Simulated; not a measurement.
# MnI2: further runs on the relaxed cell, part 3 of 3

The task, for MnI2: see how the gap depends on the functional.

DFT PBE+D3(BJ), scalar-relativistic, plane waves, PAW. The steps go on from the part before. Steps at another level of theory say so in their titles or inputs.

### 5 The same geometry with LDA

The COD entry's cell or inner coordinates are ideal or old and differ from later refinements, so a difference from it is no clean test against experiment.

File input.yaml:

```yaml
crystal:
  lattice:
    - [4.0739893985, 0.0, 0.0]
    - [-2.0369946992, 3.5281783138, 0.0]
    - [0.0, 0.0, 6.728726259]
  atoms:
    - { symbol: Mn, position: [0.0, 0.0, 0.0], spin: 4.87 }
    - { symbol: I, position: [0.3333333333, 0.6666666667, 0.2463964513], spin: 0.12 }
    - { symbol: I, position: [0.6666666667, 0.3333333333, 0.7536035487], spin: 0.12 }
basis:
  ecutwfc: 420
kpoints:
  mp_grid: { grid: [9, 9, 4] }
  band_path:
    path:
      - [[0.0, 0.0, 0.0], [0.5, 0.0, 0.0], [0.33333333, 0.33333333, 0.0], [0.0, 0.0, 0.0], [0.0, 0.0, 0.5], [0.5, 0.0, 0.5], [0.33333333, 0.33333333, 0.5], [0.0, 0.0, 0.5]]
      - [[0.5, 0.0, 0.5], [0.5, 0.0, 0.0]]
      - [[0.33333333, 0.33333333, 0.5], [0.33333333, 0.33333333, 0.0]]
    npoints: 14
hamiltonian:
  xc: lda
scf:
  occupations: { method: gaussian, width: 0.02 }
  n_extra_bands: 7
output:
  forces: true
  stress: true
  eigenvalues: true
  populations: true
  dos: { projected: true, de: 0.02, nscf_kmesh: { grid: [14, 14, 6] } }
  bader: true
  write_density: true
  write_potential: true
  elf: true
  volumetric_format: npy
magnetization:
  spin_polarized: true
```

Command:

```
dft run input.yaml --threads 1 --pin off --max-ram 2560MiB --backend cpu --events-out ev --progress --plain --runs-dir out
```

The program printed:

```text
Warning: the band count 32 (scf.n_extra_bands) hosts the net moment |M| = 5.1100 μB (N_el = 49) but caps the reachable moment at 2·n_bands − N_el = 15.0000 μB, below the 33 bands that the automatic rule leaves for it — a moment growing past the seed, or the majority channel's smearing tail, pins there with fewer empty majority states than that count leaves; raise or omit scf.n_extra_bands unless the cap is intended
Warning: RAYON_NUM_THREADS=1 ignored (pool sized by the plan → 1); use --threads N
scf.n_extra_bands = 7 over 25 filled bands (N_el = 49.0): the run solves 32 bands
Engine: dft, aarch64-unknown-linux-gnu
Pseudopotentials: kind: paw
Pseudopotential: Mn, paw, valence charge 15, recommended cutoff 420 eV (normal), Mn.paw
Pseudopotential: I, paw, valence charge 17, recommended cutoff 420 eV (normal), I.paw
Functional definition: SPW92
  exchange = slater_x
  correlation = pw_c
Crystal: 3 atoms, lattice volume = 96.717 Å³
Basis set: ecut = 420 eV, 1883 PW (Γ)
Bands: 32, of which v1, the nominal top of the filled ones, is band 25 counted from 1 (24 counted from 0)
Symmetry: 12 space group operations
Space group: P-3m1 (ITA 164), of the structure as read, at distance tolerance 4.6e-5 Å
Magnetic group: BNS 164.85 (UNI 1315), of the structure as read, at distance tolerance 4.6e-5 Å
k-points: 43 of 324
Non-local potential: Mn, projectors of the file, l = 0: 3, l = 1: 2, l = 2: 3, l = 3: 1
Non-local potential: I, projectors of the file, l = 0: 2, l = 1: 2, l = 2: 2, l = 3: 2
PAW form: soft (Blöchl's): semilocal exchange-correlation on the pseudo side does not see the compensation charge
PAW frozen core: Mn, regenerated for the run's functional, and the local potential with it (the file was generated under x = pbe(κ = 0.804, μ = 0.2195149727645171), c = pbe(β = 0.06672455060314922))
PAW frozen core: I, regenerated for the run's functional, and the local potential with it (the file was generated under x = pbe(κ = 0.804, μ = 0.2195149727645171), c = pbe(β = 0.06672455060314922))
PAW one-centre angular grid: Mn, 590 points (default); XC on 64 Gauss nodes
PAW one-centre angular grid: I, 590 points (default); XC on 64 Gauss nodes
Initial density: superposition of atomic densities (chi_scale 0.1, normalization cell, long waves kept (reshape's long-wave potential 0.12 eV rms))
Starting moments: Σ|m| = 5.11 μB on 3 of 3 sites
Initial wavefunctions: pseudopotential atomic-orbital guess
Functional: x = slater, c = lda
SCF iter   1: F=—  HF=-18554.548839 eV  |F-HF|=—  |Δ(HF+E_count)|=         —  Δρ=5.53e-2 (↑3.47e-2 ↓5.53e-2)  dr2=1.30e1  dr2_m=1.36e-1  M=4.702 μB ∫|m|=4.702 μB  β_m=0.30  ethr=3.10e-3  ⟨swp⟩=8.0  Hψ=12386  notcnv=0
Mixer restart at iter 1: flushing history
preconditioner: auto → Resta (q_TF=auto, 2.436 Å⁻¹)  ε∞=5.1  [insulator: Δε(μ)=0.026 eV  Ē_g=8.538 eV  σ=0.020 eV  W_gap=0.61  n_scr=22 (ndim 8)  ℏωp=17.3 eV  f_vac=0.069  D(μ)=1.48/eV (n_scr^D=2)  ε∞_Penn≈5.1]
spin=Collinear: Resta preconditioning applied to the charge; magnetization (m = ρ↑ − ρ↓) channel mixes plain (no charge-response kernel on spin).
SCF iter   2: F=—  HF=-18553.764720 eV  |F-HF|=—  |Δ(HF+E_count)|=   7.84e-1  Δρ=1.82e-2 (↑1.11e-2 ↓1.82e-2)  dr2=2.30e0  dr2_m=1.83e-2  M=5.000 μB ∫|m|=5.000 μB  β_m=0.37  ethr=3.10e-3  ⟨swp⟩=3.6  Hψ=6602  notcnv=0  defer=184
SCF iter   3: F=—  HF=-18553.455091 eV  |F-HF|=—  |Δ(HF+E_count)|=   3.10e-1  Δρ=6.69e-3 (↑6.00e-3 ↓6.69e-3)  dr2=3.16e-1  dr2_m=5.63e-3  M=5.000 μB ∫|m|=5.000 μB  β_m=0.50  ethr=3.10e-3  ⟨swp⟩=2.9  Hψ=4052  notcnv=0  defer=183
SCF iter   4: F=—  HF=-18553.452727 eV  |F-HF|=—  |Δ(HF+E_count)|=   2.36e-3  Δρ=3.42e-3 (↑1.60e-3 ↓3.42e-3)  dr2=2.38e-2  dr2_m=1.17e-3  M=5.000 μB ∫|m|=5.000 μB  β_m=0.61  ethr=6.44e-4  ⟨swp⟩=3.1  Hψ=4321  notcnv=0  defer=183
SCF iter   5: F=—  HF=-18553.494427 eV  |F-HF|=—  |Δ(HF+E_count)|=   4.17e-2  Δρ=2.28e-3 (↑6.59e-4 ↓2.28e-3)  dr2=8.72e-3  dr2_m=8.81e-4  M=5.000 μB ∫|m|=5.000 μB  β_m=0.81  ethr=4.85e-5  ⟨swp⟩=3.2  Hψ=4148  notcnv=0  defer=183
SCF iter   6: F=—  HF=-18553.502456 eV  |F-HF|=—  |Δ(HF+E_count)|=   8.03e-3  Δρ=5.49e-4 (↑5.49e-4 ↓3.45e-4)  dr2=1.93e-4  dr2_m=1.43e-4  M=5.000 μB ∫|m|=5.000 μB  β_m=0.87  ethr=1.78e-5  ⟨swp⟩=3.0  Hψ=4347  notcnv=0  defer=183
SCF iter   7: F=—  HF=-18553.502443 eV  |F-HF|=—  |Δ(HF+E_count)|=   1.27e-5  Δρ=8.15e-5 (↑7.53e-5 ↓8.15e-5)  dr2=3.20e-5  dr2_m=8.59e-7  M=5.000 μB ∫|m|=5.000 μB  β_m=0.88  ethr=3.93e-7  ⟨swp⟩=2.6  Hψ=4746  notcnv=0  defer=183
SCF iter   8: F=—  HF=-18553.502458 eV  |F-HF|=—  |Δ(HF+E_count)|=   1.47e-5  Δρ=2.44e-5 (↑1.97e-5 ↓2.44e-5)  dr2=2.08e-6  dr2_m=2.49e-7  M=5.000 μB ∫|m|=5.000 μB  β_m=0.94  ethr=6.53e-8  ⟨swp⟩=2.5  Hψ=4486  notcnv=0  defer=183
SCF iter   9: F=—  HF=-18553.502459 eV  |F-HF|=—  |Δ(HF+E_count)|=   1.15e-6  Δρ=1.06e-5 (↑6.22e-6 ↓1.06e-5)  dr2=4.10e-7  dr2_m=2.24e-8  M=5.000 μB ∫|m|=5.000 μB  β_m=0.97  ethr=4.24e-9  ⟨swp⟩=2.1  Hψ=3348  notcnv=0  defer=183
SCF iter  10: F=—  HF=-18553.502459 eV  |F-HF|=—  |Δ(HF+E_count)|=   1.86e-7  Δρ=2.16e-6 (↑2.02e-6 ↓2.16e-6)  dr2=1.77e-8  dr2_m=1.05e-10  M=5.000 μB ∫|m|=5.000 μB  β_m=0.93  ethr=8.37e-10  ⟨swp⟩=2.6  Hψ=4224  notcnv=0  defer=183
SCF iter  11: F=-18553.502459 eV  HF=-18553.502459 eV  |F-HF|=9.37e-9  |Δ(HF+E_count)|=   5.33e-9  Δρ=1.79e-6 (↑9.83e-7 ↓1.79e-6)  dr2=1.25e-8  dr2_m=9.18e-10  M=5.000 μB ∫|m|=5.000 μB  ethr=3.61e-11  ⟨swp⟩=14.5  Hψ=20081  notcnv=0
SCF 1 converged in 11 iterations: F = -18553.502459 eV  dr2 = 1.25e-8
NSCF: frozen V_eff on 129 k-points
NSCF: frozen V_eff on 128 k-points
SCF converged after 11 iterations
Magnetization: 5.0000 μB (27.0000 up, 22.0000 down)
Absolute magnetization: 5.0002 μB (∫|ρ↑−ρ↓|, with the PAW one-centre terms)
Spin contamination: 0.0081 ħ² per cell (⟨S²⟩ above its minimum at these occupations)
Per-site moments (μB) at R_I (Å): [(4.38486108928568, 1.1870549745288603), (0.12016513006737119, 1.1870549745288603), (0.12016513006737138, 1.1870549745288603)]
Free energy (F): -18553.502459 eV
Harris-Foulkes:  -18553.502459 eV  (|F-HF|=9.37e-9)
Internal energy: -18553.502459 eV  (E = F + TS)
E sigma→0 (E₀):  -18553.502459 eV
Fermi energy:    7.471839 eV
--- Per-component energies (eV) ---
  E_band       = -1084.056638
  E_kinetic    = 678.744442
  E_local      = -6782.777492  (includes V_loc(G=0)·N_el)
  E_nonlocal   = 85.736676
  E_hartree    = 3240.498710
  E_xc         = -363.870877
  E_vxc        = -397.901259  (∫ρ·V_xc dr)
  E_paw        = -10569.455578  (= ΣΔE_a)
  E_vpaw       = -1148.858768  (= ΣTr[D̂ρ^β])
  E_aug_tail   = 0.000085  (compensation charges beyond the density's cutoff)
  E_ewald      = -4844.324807
  E_core_change = 1.946383  (= ΣΔE_core)
  E_smearing   = -0.000000  (= −TS)
  E_closure    = -0.000000  (closes the sum)
  Σ components = -18553.502459   (vs F -18553.502459, Δ=0.00e0)
--- Forces (eV/Å), atoms counted from 1 ---
  atom   1  Mn     0.00000000    -0.00000000     0.00000000
  atom   2  I     -0.00000000     0.00000000    -0.32101285
  atom   3  I      0.00000000    -0.00000000     0.32101285
  max |Σ_I F_I| component: 1.16e-18 eV/Å
--- Stress (GPa, compression-positive) ---
       -2.110783      -0.000000       0.000000
       -0.000000      -2.110783      -0.000000
        0.000000      -0.000000      -2.106523
  P = ⅓ Tr σ = -2.1094 GPa (-21.094 kbar)
--- Band table (eV; the first three rows and the last of 86) ---
  k-point 0 ↑: bands = ["-73.5855", "-42.6963", "-42.6963", "-42.6836", "-37.6328", "-37.6328", "-37.6326", "-37.6326", "-37.6243", "-37.6243", "-37.6234", "-37.6234", "-37.6199", "-37.6195", "-6.3401", "-5.5170", "1.9786", "3.5725", "3.5725", "4.5005", "4.5005", "4.7180", "6.0608", "6.0608", "6.1079", "6.9908", "6.9908", "9.7519", "10.8578", "13.0782", "13.0782", "14.8026"]
  k-point 1 ↑: bands = ["-73.5855", "-42.6963", "-42.6963", "-42.6836", "-37.6328", "-37.6328", "-37.6326", "-37.6326", "-37.6242", "-37.6242", "-37.6234", "-37.6234", "-37.6198", "-37.6195", "-6.2610", "-5.6289", "2.3190", "3.5822", "3.5822", "4.4998", "4.4998", "4.6771", "5.4020", "5.9896", "5.9896", "7.0710", "7.0710", "10.4449", "10.9522", "12.9660", "12.9660", "14.5648"]
  k-point 2 ↑: bands = ["-73.5855", "-42.6963", "-42.6963", "-42.6836", "-37.6328", "-37.6328", "-37.6326", "-37.6326", "-37.6241", "-37.6241", "-37.6236", "-37.6236", "-37.6197", "-37.6196", "-6.1402", "-5.7818", "2.8334", "3.5920", "3.5920", "4.3614", "4.4992", "4.4992", "4.9046", "5.9267", "5.9267", "7.1433", "7.1433", "10.9924", "11.1411", "12.8628", "12.8628", "14.4244"]
  k-point 42 ↓: bands = ["-69.0697", "-38.2996", "-38.2996", "-38.2840", "-37.6049", "-37.6044", "-37.6044", "-37.6032", "-37.5975", "-37.5963", "-37.5963", "-37.5960", "-37.5923", "-37.5923", "-5.2036", "-5.2036", "3.0823", "3.2245", "3.2245", "3.8879", "5.1683", "5.1683", "8.3302", "8.4624", "8.4624", "9.2971", "9.2971", "12.0052", "12.3576", "12.3576", "13.5367", "15.1197"]
--- Löwdin populations: 3 sites ---
  site symbol       q [e]    m [muB]
     0     Mn     14.0793     4.5478
     1      I     17.3585     0.2051
     2      I     17.3585     0.2051
  spilling = 0.004156 (of n_electrons = 49.000000)
--- Bader charges: 3 sites ---
  site symbol  charge [e]  shift [e]    m [muB]
     0     Mn      0.9696     0.0005     4.4893
     1      I     -0.4848     0.0002     0.2554
     2      I     -0.4848     0.0002     0.2554
  estimated error of the sums over rays = 4.0e-4 e
```

Wall time 65 s (1 thread of Arm Neoverse V2, shared host); peak memory 0.58 GiB.

By site:

```tsv
atom	moment in the atom's sphere (μB)	Löwdin electrons	Bader charge (e)	Bader volume (Å³)
Mn1	4.38	14.08	+0.97	14.2
I2	0.12	17.36	-0.48	41.2
I3	0.12	17.36	-0.48	41.2
```

The Löwdin counts miss 0.20 of the 49 electrons, which the atomic orbitals do not span, so they are no charges.

bands.tsv at the labelled points (eV, zero at the valence-band top; the bands nearest the gap):

```
point  band 21 dn  band 22 dn  band 26 up  band 27 up  band 23 dn  band 24 dn  band 25 dn  band 26 dn
    Γ       -0.90       -0.87       -0.15       -0.15        0.97        0.97        1.05        2.10
    M       -2.27       -2.01       -0.68       -0.16        0.65        1.36        1.40        2.08
    K       -2.57       -2.57       -1.10       -1.10        1.15        1.40        1.40        1.84
    Γ       -0.90       -0.87       -0.15       -0.15        0.97        0.97        1.05        2.10
    A       -1.04       -1.04        0.00        0.00        0.96        0.96        1.10        2.23
    L       -2.04       -2.02       -0.46       -0.43        0.65        1.36        1.41        2.05
    H       -1.97       -1.97       -0.40       -0.40        1.19        1.32        1.32        2.15
    A       -1.04       -1.04        0.00        0.00        0.96        0.96        1.10        2.23
    L       -2.04       -2.02       -0.46       -0.43        0.65        1.36        1.41        2.05
    M       -2.27       -2.01       -0.68       -0.16        0.65        1.36        1.40        2.08
    H       -1.97       -1.97       -0.40       -0.40        1.19        1.32        1.32        2.15
    K       -2.57       -2.57       -1.10       -1.10        1.15        1.40        1.40        1.84
```

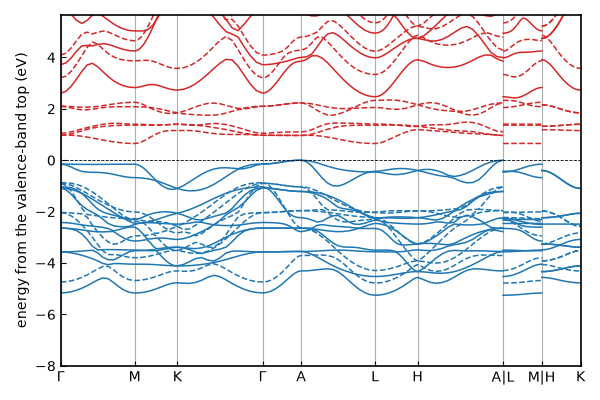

Bands along the path; filled bands blue, empty bands red. Spin down is dashed. Deeper bands lie below the window drawn.

Counts of states by energy window (eV from the valence-band top), total and by projection:

```
from  to  total  Mn 4s  Mn 3d  I 5p
  -5  -4   2.68   0.32   0.26  2.02
  -4  -3   3.83   0.05   1.43  2.27
  -3  -2   5.99   0.05   2.60  3.24
  -2  -1   2.41   0.01   0.48  1.87
  -1   0   1.92   0.00   0.64  1.24
   0   1   0.72   0.01   0.64  0.02
   1   2   3.17   0.02   2.82  0.22
   2   3   1.38   0.14   0.85  0.29
   3   4   1.15   0.55   0.02  0.27
   4   5   1.60   0.34   0.02  0.15
   5   6   2.32   0.09   0.02  0.06
```

A further 32 or so states lie below the table's range.

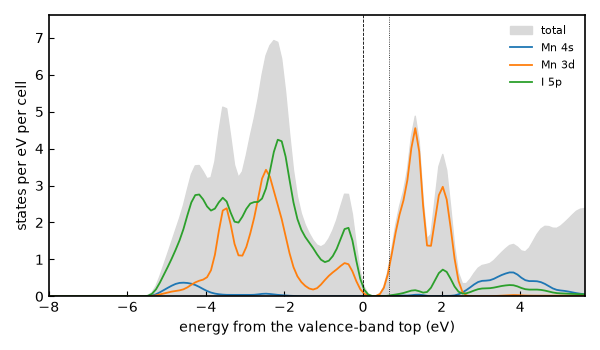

Total and projected density of states, smoothed over about 0.40 eV. The dotted line marks the lowest empty level found on the path.

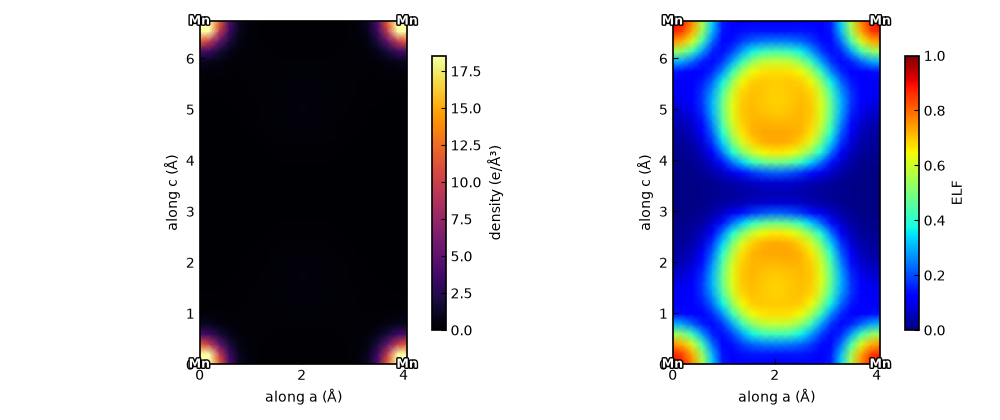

Density (left) and ELF (right) in a lattice plane of the grid's cell (edges 4.07 and 6.73 Å, at 0.000 of the third edge), which holds Mn. Only atoms in the plane are labelled; the density scale stops at 18.55 e/Å³. Both are smooth fields of the valence electrons: close to the nuclei they are not physical.

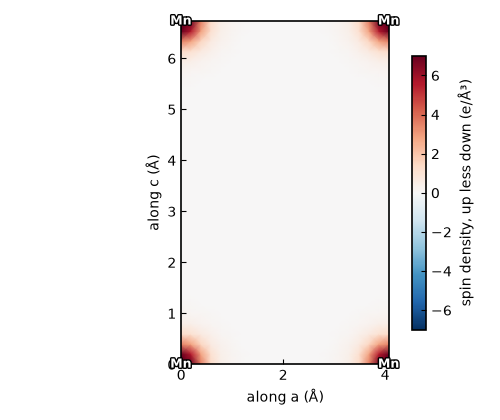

Spin density in a lattice plane of the grid's cell (edges 4.07 and 6.73 Å, at 0.000 of the third edge), which holds Mn.

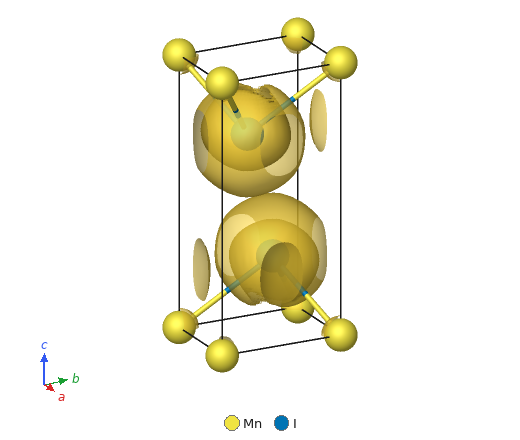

Surface of ELF = 0.68, drawn in one cell.

The highest ELF values outside the cores: 0.80 beside I, off the lines to its neighbours, 1.3 Å from I; 0.74 on the I–Mn line, 1.2 Å from I.

### 6 Comparison of the levels of theory

```tsv
level	gap (eV)	pressure (GPa)	largest moment (μB)	CPU time	against the first
PBE+D3(BJ)	0.93	0.0	4.43	58 s	× 1
r2SCAN	1.88	1.9	4.54	2.4 min	× 2.4
LDA	0.65	-2.1	4.38	65 s	× 1.1
```

All at the geometry relaxed with the first.

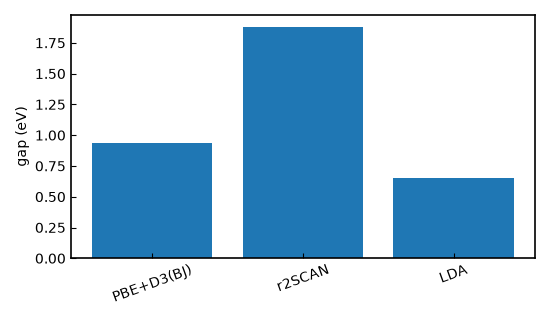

The gap at each level.

### 7 Results

The summary covers parts 1 to 3.

| quantity | value |
| --- | --- |
| gap (r2SCAN) | 1.88 eV, indirect on the path |
| Bader charges (r2SCAN) | Mn +1.17, I -0.59 e |
| gap over the zone (r2SCAN) | 1.88 eV, indirect |
| valence top, conduction bottom (fractional k) (r2SCAN) | (0.000, 0.000, 0.500), (0.000, 0.500, 0.000) |
| hole masses (r2SCAN) | 0.26 to 6.13 m0 along the directions sampled |
| electron masses (r2SCAN) | 0.39 to 10.75 m0 along the directions sampled |
| gap (LDA) | 0.65 eV, indirect on the path |
| Bader charges (LDA) | Mn +0.97, I -0.48 e |

**Reading.** The gap runs from 0.65 eV with LDA to 1.88 eV with r2SCAN. At this fixed cell LDA gives -2.1 GPa, so it would relax to a smaller volume. r2SCAN cost 2.4 times the CPU time of PBE+D3(BJ) on a shared host. The magnetic state reached may not be the lowest one. Spin-orbit coupling is left out, which matters for the bands of I.
